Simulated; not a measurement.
# V_Ca-P_O in CaO (Fm-3m), charge −1, part 2 of 2

Wanted: the geometry of V_Ca-P_O at charge −1 in CaO (Fm-3m), and the states that it brings. We take a cell of 32 host atoms with 1 site emptied and P put on another atom's site.

Plane-wave PAW DFT, PBEsol; relaxation and single points of a defect supercell at fixed charge in a uniform background.

So far: Set-up; Relaxation, PBEsol.

**2. Relaxation, PBEsol (continued)**

Level of this step: plane-wave PAW DFT, PBEsol; relaxation of all atoms of a defect supercell at fixed charge in a uniform background.

Relaxation path:

```csv
step,energy less that of the first step (eV),largest force component (eV/Å)
1,0.0000,3.6251
2,-2.5838,1.3965
3,-2.8858,1.1265
4,-3.1467,0.6907
5,-3.2791,0.3054
6,-3.2841,0.3747
7,-3.3021,0.0942
8,-3.3089,0.0227
9,-3.3091,0.0108
```

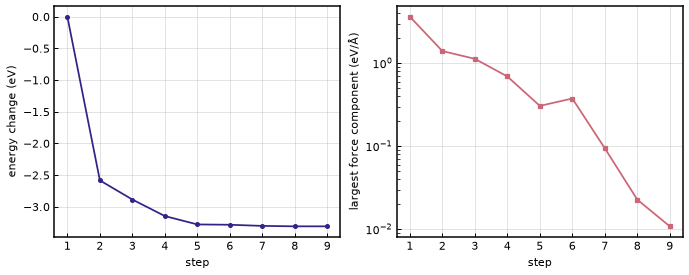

Energy and largest force along the relaxation.

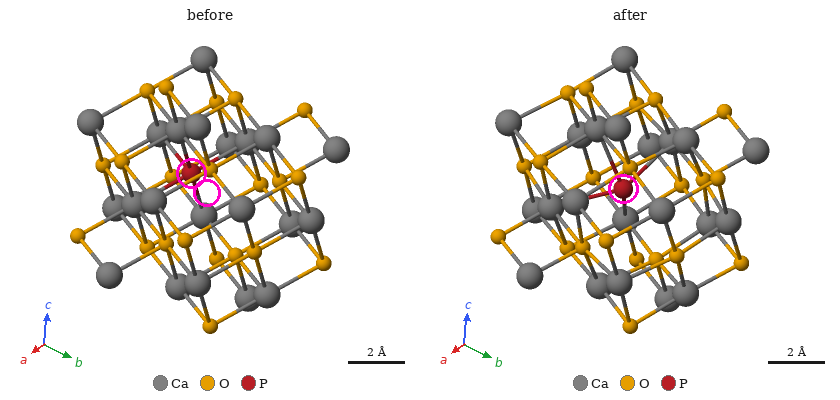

Before and after: the atoms that start within 5 Å of the centre. P17, which moves most, is ringed if it is among them. A ring with no atom in it marks the empty centre.

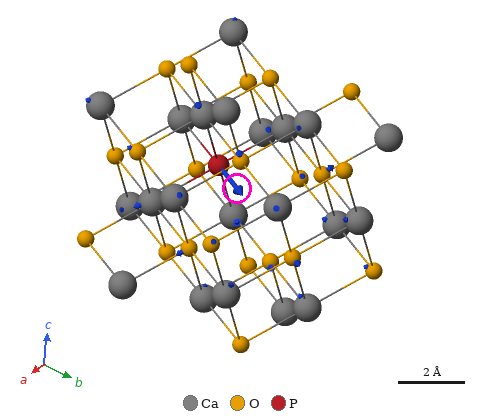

Displacements in the relaxation from the typed sites near the centre, exaggerated, the mean shift taken out; the longest in the cell stands for 0.87 Å. A ring marks the centre wherever it is empty.

The atoms that moved most (Å, from the sites as typed, ahead of the random displacement, the mean shift of all atoms taken out):

```csv
atom,dx,dy,dz,length
P17,-0.005,0.002,0.865,0.865
O18,-0.020,-0.171,-0.015,0.173
O23,0.168,0.020,-0.017,0.170
Ca1,-0.165,0.025,-0.030,0.170
Ca6,-0.025,0.165,-0.028,0.169
O26,0.020,0.166,-0.017,0.168
Ca13,0.025,-0.163,-0.024,0.167
Ca3,0.162,-0.025,-0.025,0.166
```

The relaxed structure:

```xyz
31
Lattice="-4.7671 4.7671 4.7671 4.7671 -4.7671 4.7671 4.7671 4.7671 -4.7671" Properties=species:S:1:pos:R:3 pbc="T T T"
Ca   -0.1693    0.0130   -0.0286
Ca    4.8062    2.4128   -2.4265
Ca    4.9251   -0.0372   -0.0234
Ca    4.6933   -2.3265    2.3297
Ca    2.3807    4.7557   -2.4136
Ca    2.3543    2.5363   -0.0264
Ca    2.3714   -2.3140    4.6997
Ca   -0.0865    4.7632   -0.0687
Ca    0.0649    2.3030    2.3272
Ca    0.0787   -0.0201    4.7006
Ca    4.7216    2.3293    2.3418
Ca   -2.3868    4.7549    2.3669
Ca   -2.3626    2.2080    4.7444
Ca    2.3781    4.7533    2.3543
Ca    2.3876    2.2895    4.7006
O     2.3715    2.3593   -2.3877
P     2.3750   -0.0097    0.8670
O     2.3599   -2.5668    2.3705
O     7.1453   -0.0133   -0.0341
O    -0.0577    2.4255   -0.0590
O    -0.1666   -0.0321    2.3645
O     4.7689    2.3780   -0.0396
O     4.9313    0.0080    2.3678
O    -2.3779    2.3840    2.3803
O     2.3805    4.7557   -0.0355
O     2.3999    2.5369    2.3681
O     2.3793   -0.0117    4.9335
O    -0.0100    7.1324   -0.0398
O    -0.0171    4.7457    2.3802
O     0.0477    2.3190    4.7091
O     0.0090   -0.0036    7.1465
```

The largest force component ends at 0.0108 eV/Å, within the tolerance of 0.02 eV/Å. The energy fell by 3.31 eV, counted from the randomly displaced start.

The atoms nearest to the centre after the run:

```csv
atom,distance (Å)
P17,0.325
O26,2.796
O23,2.806
O21,2.807
Ca6,2.814
Ca3,2.817
O18,2.825
Ca1,2.830
Ca13,2.833
```

**3. Single point**

This run also reports how far each state near the gap is spread, and the spin density at the nuclei.

Input file qm1_M2.point/input.yaml:

```yaml
crystal:
  checkpoint: "../qm1_M2.relax.run"
  host: checkpoint
total_charge: -1
basis:
  ecutwfc: 420
  xc_grid: 2
hamiltonian:
  xc: pbesol
kpoints:
  mp_grid: { grid: [1, 1, 1], shift: [0.25, 0.25, 0.25] }
magnetization:
  spin_polarized: true
  initial_magnetization: 2
  spin_locking: { lock_magnetization: hard }
scf:
  occupations: { method: fermi_dirac, width: 0.01 }
  max_iter: 60
output:
  forces: true
  eigenvalues: true
  charged_corrections:
    epsilon: 3.86
    static_epsilon: 15.74
    defect_position: [0.125, 0.375, 0.25]
  eigenstates: { localisation: true }
  populations: true
  efg: {}
  band_densities: [{ bands: [v1, v1] }, { bands: [c1, c1] }]
  write_density: true
  write_potential: true
  volumetric_format: npy
checkpoint:
  read: "../qm1_M2.relax.run"
  write: "../qm1_M2.point.run"
  compress: false
  write_wavefunctions: false
  write_every: 100000
```

Command:

```sh
$ dft run input.yaml --threads 2 --pin off --max-ram 3768MiB --backend cpu --events-out ev --progress --plain --runs-dir out
```

Numbers of over 12 decimals in the logs are rounded to 6 here.

The log of the run:

```text
[...]
crystal.checkpoint: the structure is that of <dir>, a `relax` run, at its step 9: its result, under pbesol at a charge of -1 e; 31 atoms read, 0 with a starting moment; crystal.structure_sha256 for this input is
[...]
Crystal: 31 atoms, lattice volume = 433.344 Å³
Basis set: ecut = 420 eV, 8391 PW (Γ), exchange–correlation on 120×120×120 points (8 copies of the dense FFT grid, shifted against one another)
Bands: 155, of which v1, the nominal top of the filled ones, is band 123 counted from 1 (122 counted from 0)
Symmetry: 1 space group operations
[...]
k-points: 1
[...]
Stability of the state it starts from, as read at its close in the collinear treatment: not read negative (Ritz values of 1 − χ₀K, real part plus size of imaginary part, from 0.59 to 0.99, by its mixing steps under no symmetry); [...]
Starting moments: Σ|m| = 2 μB on 31 of 31 sites; this step starts from the density that it was given
[...]
iter 1 solved again at ethr=2.18e-12 eV; its pass at ethr=3.10e-3 eV (dr2=5.37e-9 eV) is discarded
[...]
SCF iter   2: F=-36097.367059 eV  HF=-36097.367059 eV  |F-HF|=2.91e-11  |Δ(HF+E_count)|=  5.24e-10  Δρ=3.60e-7 (↑1.82e-7 ↓3.60e-7)  dr2=6.91e-10  dr2_m=1.58e-10  M=2.000 μB ∫|m|=2.103 μB  ethr=2.18e-12  ⟨swp⟩=7.0  Hψ=1252  notcnv=0
SCF 1 converged in 2 iterations: F = -36097.367059 eV  dr2 = 6.91e-10
[...]
SCF converged after 2 iterations
Magnetization: 2.0000 μB (124.0000 up, 122.0000 down)
Absolute magnetization: 2.1064 μB (∫|ρ↑−ρ↓|, with the PAW one-centre terms)
[...]
Per-site moments (μB) at R_I (Å): [(0.013246, 0.915699), (-0.00131934, 0.961438), (0.013503, 0.915870), [... 28 left out ...]
Free energy (F): -36097.367059 eV
[...]
Internal energy: -36097.367058 eV  (E = F + TS)
E sigma→0 (E₀):  -36097.367058 eV
Entropy (-TS):   -0.000001 eV (-0.000 meV/atom)
Fermi energy:    8.819147 (↑ 10.333078, ↓ 8.819147) eV
[...]
--- Forces (eV/Å), atoms counted from 1 ---
  atom   1  Ca     0.00378326    -0.00007559     0.00379980
  atom   2  Ca     0.00220396     0.00282598     0.00536609
  atom   3  Ca    -0.00002403    -0.00028125    -0.00473929
  [... 2 atoms left out ...]
  atom   6  Ca     0.00423195    -0.00193743     0.00049011
  [... 2 atoms left out ...]
  atom   9  Ca     0.00180736    -0.00358491     0.01080764
  [... 3 atoms left out ...]
  atom  13  Ca     0.00377144     0.00068796    -0.00213267
  [... 3 atoms left out ...]
  atom  17  P      0.00881697    -0.00004715    -0.00094521
  atom  18  O     -0.00136340     0.00484831    -0.00091492
  [... 2 atoms left out ...]
  atom  21  O     -0.00780286     0.00007748     0.00257082
  [... 1 atom left out ...]
  atom  23  O     -0.00476029    -0.00058849    -0.00125363
  [... 2 atoms left out ...]
  atom  26  O     -0.00192397     0.00321201    -0.00107023
  [... 5 atoms left out ...]
  max |Σ_I F_I| component: 5.38e-6 eV/Å
--- PAW observables at the nuclei: V_zz in 10²¹ V/m², potentials from the cell's mean, atoms counted from 1 ---
  atom   1  Ca V_zz =    -1.614574   η = 0.8561   by run symmetry: allowed
            electrostatic potential = -2217.046471 V   contact ρ = 41139.831564 e/Å³   contact ρ_s (e/Å³): all electrons +0.234163, valence +0.254127
  [... 2 lines on atoms farther from the defect left out ...]
  atom   3  Ca V_zz =    -1.585656   η = 0.8273   by run symmetry: allowed
[...]
atom   6  Ca V_zz =    -1.704939   η = 0.7869   by run symmetry: allowed
[...]
atom   9  Ca V_zz =    -0.665679   η = 0.5533   by run symmetry: allowed
[...]
atom  13  Ca V_zz =    -1.673785   η = 0.7714   by run symmetry: allowed
[...]
atom  17  P  V_zz =   -18.766009   η = 0.0107   by run symmetry: allowed
[...]
atom  18  O  V_zz =    +1.059792   η = 0.7055   by run symmetry: allowed
[...]
atom  21  O  V_zz =    +1.190901   η = 0.5050   by run symmetry: allowed
[...]
atom  23  O  V_zz =    +1.110449   η = 0.6271   by run symmetry: allowed
[...]
atom  26  O  V_zz =    +1.115373   η = 0.5937   by run symmetry: allowed
[...]
--- Charged-cell corrections in eV (Makov–Payne, q = -1.000 e, ε = 3.860 of the electrons, 15.740 with the ions) ---
[...]
E_corr1          = +0.711962  (monopole, q²α_M/2εL)
  F Makov-Payne    = n/a  (the rows are of the electrons' constant alone; dft place-levels tells what screens the charge)
[...]
--- Band table (eV) ---
[...]
--- Löwdin populations: 31 sites ---
  site symbol       q [e]    m [muB]
     0     Ca      8.3729     0.0062
     1     Ca      8.3606    -0.0006
     2     Ca      8.3732     0.0065
  [... 2 atoms left out ...]
     5     Ca      8.3735     0.0057
  [... 2 atoms left out ...]
     8     Ca      8.3615    -0.0011
  [... 3 atoms left out ...]
    12     Ca      8.3736     0.0060
  [... 3 atoms left out ...]
    16      P      5.8096     1.3669
    17      O      7.2736     0.1037
  [... 2 atoms left out ...]
    20      O      7.2688     0.1121
  [... 1 atom left out ...]
    22      O      7.2722     0.1063
  [... 2 atoms left out ...]
    25      O      7.2707     0.1087
  [... 5 atoms left out ...]
  spilling = 0.021129 (of n_electrons = 246.000000)
--- Band densities, each state counted as filled ---
  window                                       electrons  max residual (eV)  cut levels
  bands: [v1, v1]                    1.000000 + 1.000000             1.4e-5           0
  bands: [c1, c1]                    1.000000 + 1.000000             1.5e-5           0
```

Elapsed: 31 s, on 2 threads of Arm Neoverse N1, shared host; peak memory 0.96 GiB; 59 s of CPU time.

From eigenstates.tsv, first k-point; energies on the run's zero. The participation number counts the atoms that a state is spread over, of 31; bands count from 0.

```csv
spin,band,energy (eV),occupation,participation,largest share on,share
down,116,6.765,1.00,10.8,O16,0.14
down,117,6.774,1.00,9.4,O18,0.16
down,118,6.805,1.00,10.6,O29,0.14
down,119,6.994,1.00,6.7,O27,0.34
down,120,7.592,1.00,5.6,O18,0.21
down,121,8.691,1.00,3.3,P17,0.54
down,122,8.947,0.00,3.1,P17,0.55
down,123,9.251,0.00,3.6,P17,0.50
down,124,12.514,0.00,23.0,P17,0.09
down,125,12.597,0.00,23.4,Ca5,0.07
down,126,12.619,0.00,19.3,Ca12,0.13
up,118,6.775,1.00,9.9,O24,0.15
up,119,6.855,1.00,5.4,O27,0.40
up,120,7.371,1.00,6.0,O18,0.21
up,121,7.843,1.00,4.0,P17,0.48
up,122,8.297,1.00,4.7,P17,0.42
up,123,8.334,1.00,3.3,P17,0.53
up,124,12.332,0.00,20.2,P17,0.11
up,125,12.459,0.00,16.2,Ca12,0.16
up,126,12.534,0.00,17.1,Ca12,0.15
up,127,12.588,0.00,23.3,Ca5,0.07
up,128,12.592,0.00,18.1,P17,0.10
```

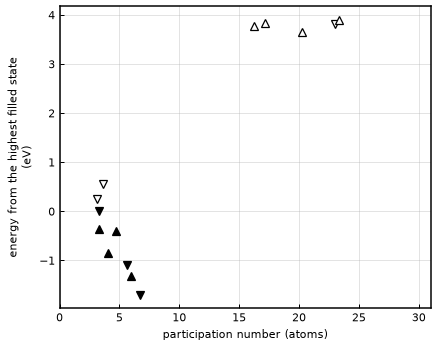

States next to the filling edge at the first k-point: energy against spread. Filled marks are occupied, open marks empty; triangles up and down are the spins.

Under PBEsol at one point at (¼, ¼, ¼), the highest filled state is spin down, spread over 3 of 31 atoms, and the lowest empty one, 0.26 eV above it, is spin down, spread over 3 of 31 atoms.

Valence electrons by atom (Löwdin), nearest atoms first, with the excess over far atoms of the same element, which can also hold differences between inequivalent host sites (the log counts sites from 0):

```csv
atom,distance from the centre (Å),electrons,excess
P17,0.33,5.810,-
O26,2.80,7.271,-0.046
O23,2.81,7.272,-0.044
O21,2.81,7.269,-0.048
Ca6,2.81,8.374,0.021
Ca3,2.82,8.373,0.021
O18,2.82,7.274,-0.043
Ca1,2.83,8.373,0.020
```

The largest moments in the atoms' spheres: P17 0.83, O21 0.10, O26 0.10, O23 0.10, O18 0.10, O28 0.02 μB.

Isotropic hyperfine couplings from the contact spin densities (Fermi contact term with core polarisation, no dipolar part), the largest:

```csv
atom,isotope,distance from the centre (Å),contact spin density (e/Å³),A (MHz)
P17,31P,0.33,2.04,274.4
O21,17O,2.81,0.241,-10.8
O26,17O,2.80,0.228,-10.3
O23,17O,2.81,0.225,-10.1
O18,17O,2.82,0.215,-9.6
Ca3,43Ca,2.82,0.241,-5.4
Ca1,43Ca,2.83,0.234,-5.2
Ca13,43Ca,2.83,0.217,-4.8
Ca6,43Ca,2.81,0.211,-4.7
Ca12,43Ca,3.59,0.144,-3.2
```

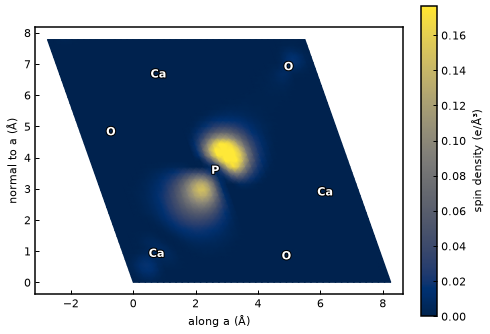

Spin density in the ab plane at fractional z = 0.250, through the centre, with atoms of Ca and P and O within 0.45 Å of it.

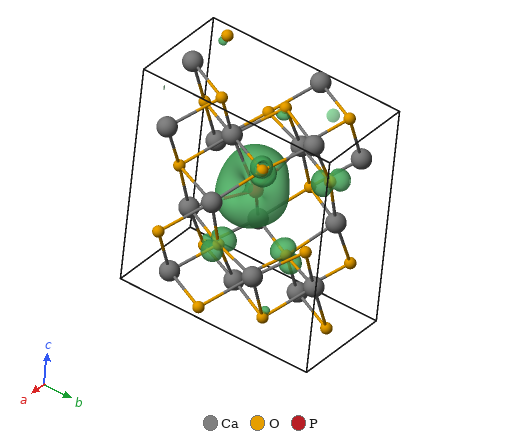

Surface of spin density = 0.031 e/Å³, which holds about 70 % of the integral of its size. Bonds to atoms that aren't drawn are left out.

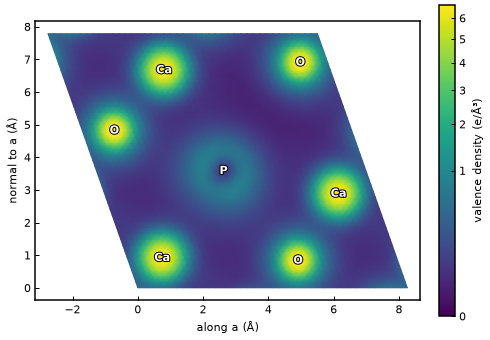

Valence density in the ab plane at fractional z = 0.250, through the centre, with atoms of Ca and P and O within 0.45 Å of it. It is the smooth field of the valence electrons, not physical close to the nuclei. The colour scale is stretched toward low values.

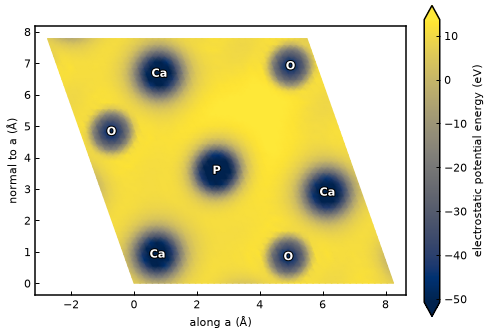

Electrostatic potential energy in the ab plane at fractional z = 0.250, through the centre, with atoms of Ca and P and O within 0.45 Å of it. With pseudopotentials it is smooth inside the atoms' cores, unlike the true potential.

From the caveats of place-levels on the PBEsol run of this state at one point at (¼, ¼, ¼), each cut to its opening words:

- charge −1 (2 μB): how wide its charge is, is not read beside other atoms or cores, and a band state would take no correction
- charge −1 (2 μB): its alignment with the host at atomic sites is doubtful: the mean over the far sites moves by -0.1527 eV from their farther parts to their nearer, more than [...]
- charge −1 (2 μB): the far atoms show a dipole or second moment of the defect's charge, for which the correction takes or leaves out 3.112 eV: further moments aren't read, and [...]
- charge −1 (2 μB): flagged: stability check not made

**4. What came out**

```
charge                                                                 : −1
total moment                                                           : 2.00 μB, locked in the input
energy gained in the first finished relaxation of this state as set up : 3.31 eV, from the randomly displaced start
largest displacement from the ideal sites                              : 0.87 Å
atoms nearest to the centre                                            : P 0.33, O 2.80, O 2.81, O 2.81, Ca 2.81, Ca 2.82, O 2.82, Ca 2.83, Ca 2.83 Å
highest filled state at the first k-point                              : spin down, spread over 3 of 31 atoms
lowest empty state at the first k-point                                : 0.26 eV above it, spin down, spread over 3 of 31 atoms
largest moment in an atom's sphere                                     : 0.83 μB on P17
largest contact hyperfine coupling                                     : 274 MHz (31P, P17)
```

**Reading.** At charge −1 the cell relaxes by 3.31 eV from its start (a figure that depends in part on that start) in its first finished relaxation; after the last one (PBEsol) atoms stand up to 0.87 Å from the ideal sites; at the first k-point the highest filled state is spread over 3 of 31 atoms and the lowest empty one lies 0.26 eV above it. place-levels (PBEsol) holds charge −1 at 2 μB (lowest) and 0 μB (0.30 eV over the lowest), and puts (0/−1) at 2.73 eV (no change of the lowest state) and (−1/−2) at 1.71 eV (no change of the lowest state) above the valence top, with a gap of 3.54 eV. The energy fell by 3.309 eV from the randomly displaced start; against the sites as typed, P17 ends farthest off, by 0.87 Å, once the mean shift is taken out. Limits: one k-point off the zone centre stands for the whole zone; the images are only 8.3 Å apart; PBEsol makes the gap too small and tends to spread out bound carriers.

[Logs are printed without paths, hosts, clocks, repeated set-up lines and the standing remarks that a program may print on its own settings, such as how far it seeks lower states.]

[Hosts, paths, dates, database ids (printed as entryN), source tags and the programs' standing remarks are cut or masked in the printed files.]

[A defect's name tells the site on which it was built; relaxed atoms can leave that site.]

[For some hosts the program warned that the k-mesh of the response run may be too coarse for force constants and the static dielectric constant; such warnings are not shown here.]
